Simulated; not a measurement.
# Single-point calculation of Sr2NCl

The run: single-point calculation of Sr2NCl (R-3m, 4 atoms in the cell). Method and program: DFT, r2SCAN, plane waves, PAW, no spin polarisation.

The structure derives from an entry of the Crystallography Open Database. The geometry comes from this level: r2SCAN. It belongs to a series of runs on one base structure; here: volume +6%.

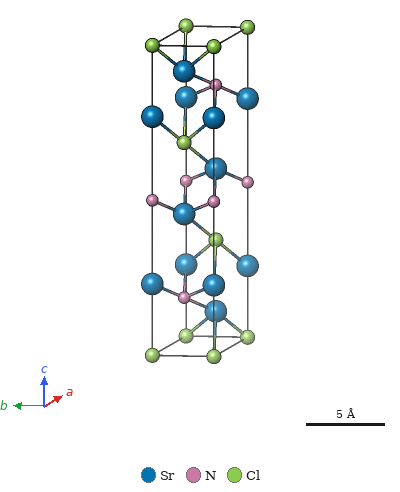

*The input geometry (ball-and-stick view of the cell 3 times as large as that of the calculation, set on its symmetry axes, seen at an oblique angle).*

Near neighbours in the crystal (not all of them lie inside the picture): Sr has 3 Cl at 3.19 Å and 3 N at 2.67 Å; N has 6 Sr at 2.67 Å; Cl has 6 Sr at 3.19 Å.

### The input
```yaml
crystal:
  lattice:
    - [1.9823884379, 1.1445324982, 7.1718816511]
    - [-1.9823884379, 1.1445324982, 7.1718816511]
    - [0.0, -2.2890649965, 7.1718816511]
  atoms:
    - { symbol: Sr, position: [0.2301990055, 0.2301990055, 0.2301990055] }
    - { symbol: Sr, position: [0.7698009945, 0.7698009945, 0.7698009945] }
    - { symbol: "N", position: [0.5, 0.5, 0.5] }
    - { symbol: Cl, position: [0.0, 0.0, 0.0] }
kpoints:
  mp_grid: { grid: [6, 6, 6] }
hamiltonian:
  xc: r2scan
scf:
  occupations: { method: fixed }
  n_extra_bands: 5
output:
  forces: true
  stress: true
  eigenvalues: true
```

Machine: 2 threads of Arm Neoverse V1, 24 GiB of memory available, shared host.

Command:
```bash
dft run input.yaml --threads 2 --pin off --max-ram 2764MiB --backend cpu --events-out ev --progress --plain --runs-dir out
```

### Output
```
basis.fft_grid_basis auto: the FFT boxes are laid along the combinations [[1, 0, -1], [0, 1, -1], [0, 0, 1]] of the cell's own vectors, 3.965, 3.965 and 7.528 Å long. The dense box has 30×30×60 points. Along the cell's own vectors, as sized, it would have 60×60×60, 4.00 times as many. Of the 12 symmetry operations that the crystal satisfies within crystal.symmetry.tolerance (time reversal apart; of a slab, those that keep its plane) the dense box along the cell's own vectors carries 12, and the one as laid loses 8 of those. basis.fft_grid_basis: typed keeps the cell's own vectors: state it where this run's energies or levels are differenced outside the engine with another run's, or held beside a run that keeps those vectors.
scf.n_extra_bands = 5 over 16 filled bands (N_el = 32.0): the run solves 21 bands
Engine: dft, aarch64-unknown-linux-gnu
Pseudopotentials: kind: paw
Pseudopotential: Sr, paw, valence charge 10, recommended cutoff 500 eV (meta_gga), Sr.paw
Pseudopotential: N, paw, valence charge 5, recommended cutoff 500 eV (meta_gga), N.paw
Pseudopotential: Cl, paw, valence charge 7, recommended cutoff 500 eV (meta_gga), Cl.paw
Functional definition: r2SCAN
  parameter k0 = 0.174
  parameter k1 = 0.065
  parameter a1 = 4.9479
  exchange = r2scan_x(k0 = k0, k1 = k1, a1 = a1)
  correlation = r2scan_c
Crystal: 4 atoms, lattice volume = 97.634 Å³
Basis set: ecut = 500 eV, 2475 PW (Γ), FFT grids on a1−a3, a2−a3, a3, exchange–correlation on 120×120×240 points (64 copies of the dense FFT grid, shifted against one another)
Bands: 21, of which v1, the nominal top of the filled ones, is band 16 counted from 1 (15 counted from 0)
Symmetry: 12 space group operations
Space group: R-3m (ITA 166), of the structure as read, at distance tolerance 4.6e-5 Å
k-points: 32 of 216
Non-local potential: Sr, projectors of the file, l = 0: 3, l = 1: 2, l = 2: 2
Non-local potential: N, projectors of the file, l = 0: 2, l = 1: 2, l = 2: 1
Non-local potential: Cl, projectors of the file, l = 0: 2, l = 1: 2, l = 2: 2
PAW form: soft (Blöchl's): semilocal exchange-correlation on the pseudo side does not see the compensation charge
PAW frozen core: Sr, regenerated for the run's functional (the file was generated under x = pbe(κ = 0.804, μ = 0.2195149727645171), c = pbe(β = 0.06672455060314922))
PAW frozen core: N, regenerated for the run's functional (the file was generated under x = pbe(κ = 0.804, μ = 0.2195149727645171), c = pbe(β = 0.06672455060314922))
PAW frozen core: Cl, regenerated for the run's functional (the file was generated under x = pbe(κ = 0.804, μ = 0.2195149727645171), c = pbe(β = 0.06672455060314922))
PAW one-centre angular grid: Sr, 302 points (default); XC on 160 Gauss nodes
PAW one-centre angular grid: N, 302 points (default); XC on 160 Gauss nodes
PAW one-centre angular grid: Cl, 302 points (default); XC on 160 Gauss nodes
Initial density: superposition of atomic densities (neutral atoms: chi_scale 0, normalization atom), corrected by the library's trained network
Initial wavefunctions: pseudopotential atomic-orbital guess
Functional: x = r2scan, c = r2scan; τ floored in thin density (d = 2e-4 eV/Å³)
SCF iter   1: F=—  HF=-8585.124032 eV  |F-HF|=—  |Δ(HF+E_count)|=         —  Δρ=6.05e-3  dr2=5.89e-2  dr2_τ=6.50e-2  ethr=1.77e-3  ⟨swp⟩=5.9  Hψ=3259  notcnv=0  defer=83
preconditioner: auto → Resta (q_TF=auto, 2.265 Å⁻¹)  ε∞=2.8  [insulator: Δε(μ)=2.372 eV  Ē_g=14.954 eV  n_scr=22 (ndim 8)  ℏωp=19.9 eV  f_vac=0.006  ε∞_Penn≈2.8]
SCF iter   2: F=—  HF=-8585.238909 eV  |F-HF|=—  |Δ(HF+E_count)|=   1.15e-1  Δρ=4.26e-3  dr2=8.75e-3  dr2_τ=3.09e-3  ethr=1.84e-4  ⟨swp⟩=3.2  Hψ=1481  notcnv=0  defer=96
SCF iter   3: F=—  HF=-8585.239735 eV  |F-HF|=—  |Δ(HF+E_count)|=   8.26e-4  Δρ=1.82e-3  dr2=2.47e-3  dr2_τ=2.18e-4  ethr=2.73e-5  ⟨swp⟩=2.0  Hψ=928  notcnv=0  defer=96
SCF iter   4: F=—  HF=-8585.239610 eV  |F-HF|=—  |Δ(HF+E_count)|=   1.25e-4  Δρ=7.19e-4  dr2=2.73e-4  dr2_τ=2.91e-5  ethr=7.73e-6  ⟨swp⟩=2.0  Hψ=793  notcnv=0  defer=96
SCF iter   5: F=—  HF=-8585.239568 eV  |F-HF|=—  |Δ(HF+E_count)|=   4.26e-5  Δρ=1.80e-4  dr2=2.09e-5  dr2_τ=1.46e-6  ethr=8.54e-7  ⟨swp⟩=2.1  Hψ=1075  notcnv=0  defer=95
SCF iter   6: F=—  HF=-8585.239572 eV  |F-HF|=—  |Δ(HF+E_count)|=   4.34e-6  Δρ=3.05e-5  dr2=7.92e-7  dr2_τ=7.72e-8  ethr=6.54e-8  ⟨swp⟩=2.0  Hψ=1060  notcnv=0  defer=85
SCF iter   7: F=-8585.239572 eV  HF=-8585.239572 eV  |F-HF|=8.46e-9  |Δ(HF+E_count)|=   3.36e-8  Δρ=5.62e-6  dr2=3.92e-8  dr2_τ=5.25e-9  ethr=3.13e-10  ⟨swp⟩=15.3  Hψ=5276  notcnv=0
SCF 1 converged in 7 iterations: F = -8585.239572 eV  dr2 = 3.92e-8
  greatest PAW one-centre occupation: 0.988 electrons in one spin orbital (limit 2), on the Sr atom at site 1 (counted from 0), in its partial waves of l = 0
```

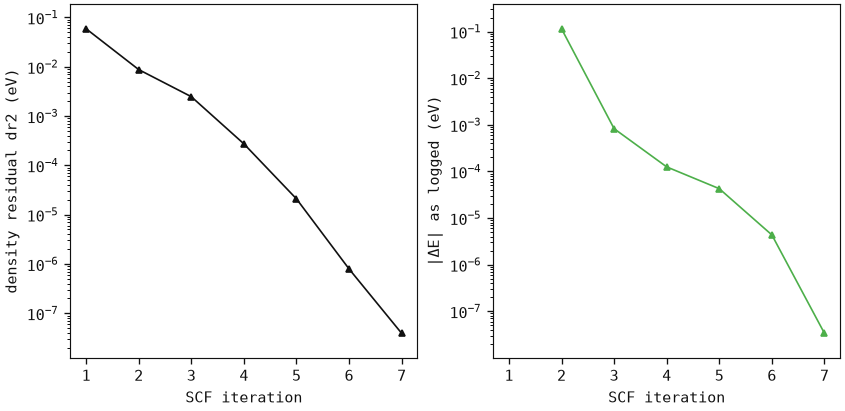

*Convergence of the self-consistent field: density residual dr2 and size of the energy change against the SCF iteration.*

The residual falls at every step.

```
SCF converged after 7 iterations
Free energy (F): -8585.239572 eV
Harris-Foulkes:  -8585.239572 eV  (|F-HF|=8.46e-9)
Internal energy: -8585.239572 eV  (E = F + TS)
E sigma→0 (E₀):  -8585.239572 eV
Fermi energy:    6.888550 eV
--- Per-component energies (eV) ---
  E_band       = -208.867457
  E_kinetic    = 780.325832
  E_local      = -1739.226335  (includes V_loc(G=0)·N_el)
  E_nonlocal   = 475.295884
  E_hartree    = 458.249680
  E_xc         = -491.927942
  E_vxc        = -576.207084  (∫ρ·V_xc dr)
  E_paw        = -6225.601375  (= ΣΔE_a)
  E_vpaw       = -96.624490  (= ΣTr[D̂ρ^β])
  E_aug_tail   = 0.000052  (compensation charges beyond the density's cutoff)
  E_vtau       = 31.066676  (kinetic-family band-sum trace: ∫τ·v_τ [+ j·A + Jᵃ·Aᵃ] dr)
  E_ewald      = -1841.897323
  E_core_change = -0.458044  (= ΣΔE_core)
  E_smearing   = -0.000000  (= −TS)
  E_closure    = -0.000000  (closes the sum)
  Σ components = -8585.239572   (vs F -8585.239572, Δ=0.00e0)
--- Forces (eV/Å), atoms counted from 1 ---
  atom   1  Sr    -0.00000000     0.00000000    -0.23257681
  atom   2  Sr     0.00000000    -0.00000000     0.23257681
  atom   3  N      0.00000000     0.00000000     0.00000000
  atom   4  Cl     0.00000000     0.00000000     0.00000000
  max |Σ_I F_I| component: 5.55e-17 eV/Å
--- Stress (GPa, compression-positive) ---
       -2.936180       0.000000      -0.000000
        0.000000      -2.936180       0.000000
       -0.000000       0.000000      -3.025996
  P = ⅓ Tr σ = -2.9661 GPa (-29.661 kbar)
--- Band table (eV; the first three rows and the last of 32) ---
  k-point 0: bands = ["-28.4287", "-28.3560", "-10.8092", "-9.6977", "-9.6975", "-9.6975", "-9.6206", "-9.6206", "-9.6110", "-4.3182", "1.6925", "2.7855", "2.7855", "6.0193", "6.7533", "6.7533", "9.0921", "10.7864", "11.5503", "11.5503", "12.2506"]
  k-point 1: bands = ["-28.4169", "-28.3530", "-10.6980", "-9.9747", "-9.8455", "-9.7344", "-9.6624", "-9.6271", "-9.3819", "-4.2770", "1.7727", "2.4125", "2.7130", "6.1683", "6.4197", "6.7836", "9.9588", "10.7026", "11.4153", "12.0942", "12.0949"]
  k-point 2: bands = ["-28.3906", "-28.3495", "-10.4698", "-10.2383", "-10.0493", "-9.7985", "-9.6978", "-9.6486", "-9.3494", "-4.2049", "1.7468", "1.9100", "2.5723", "6.0595", "6.6054", "6.8336", "10.0662", "10.9087", "11.5934", "12.0333", "12.5521"]
  k-point 31: bands = ["-28.4272", "-28.3575", "-10.6016", "-10.2820", "-9.6975", "-9.6975", "-9.6207", "-9.6207", "-9.2136", "-4.3501", "1.7711", "2.7965", "2.7965", "5.6148", "6.6827", "6.6827", "10.1959", "10.8149", "11.6231", "11.9779", "11.9779"]
```

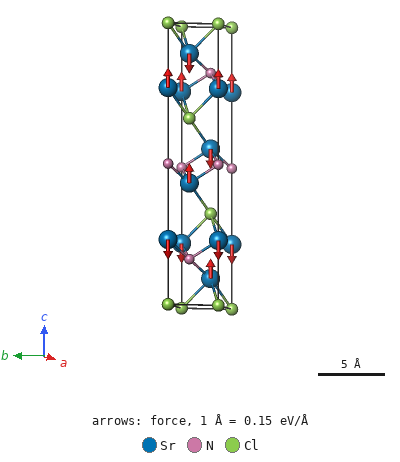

*Forces on the atoms as red arrows (ball-and-stick view of the cell 3 times as large as that of the calculation, set on its symmetry axes, seen at an oblique angle).*

The largest act on Sr1, Sr2 (0.23 eV/Å). Atoms are counted from 1 in the order of the input and aren't labelled in the picture. The geometry is not a stationary point of this energy.

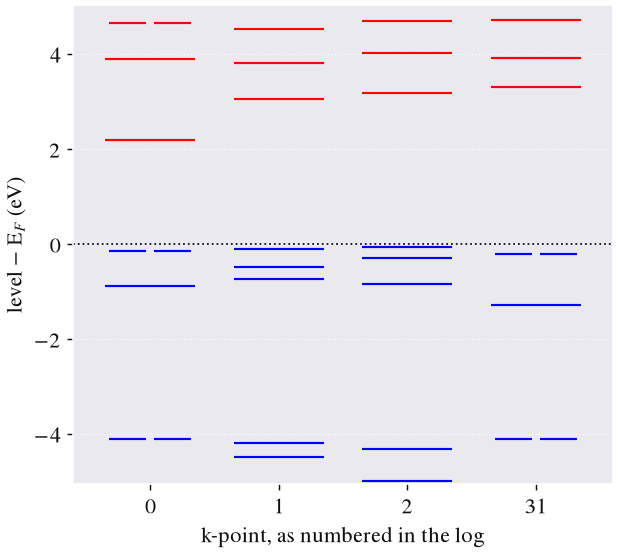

*Kohn–Sham levels near the Fermi level (dotted) at the few k-points that the log prints; levels within 0.02 eV of each other stand side by side.*

Among these points the highest filled and lowest empty levels are 2.26 eV apart; the gap on the full mesh, 2.20 eV, has an edge at a point that isn't printed.

### Summary

| quantity | value |
| --- | --- |
| outcome | converged |
| space group (tolerance 0.01 Å) | R-3m (166) |
| electrons treated | 32 |
| free energy | −8585.2396 eV |
| Fermi energy | 6.889 eV |
| gap on the k-point mesh | 2.20 eV |
| pressure | −2.97 GPa |
| largest force (length of the vector) | 0.233 eV/Å |
| wall time | 5.8 s (CPU time 11 s) |
| peak memory | 0.6 GiB |
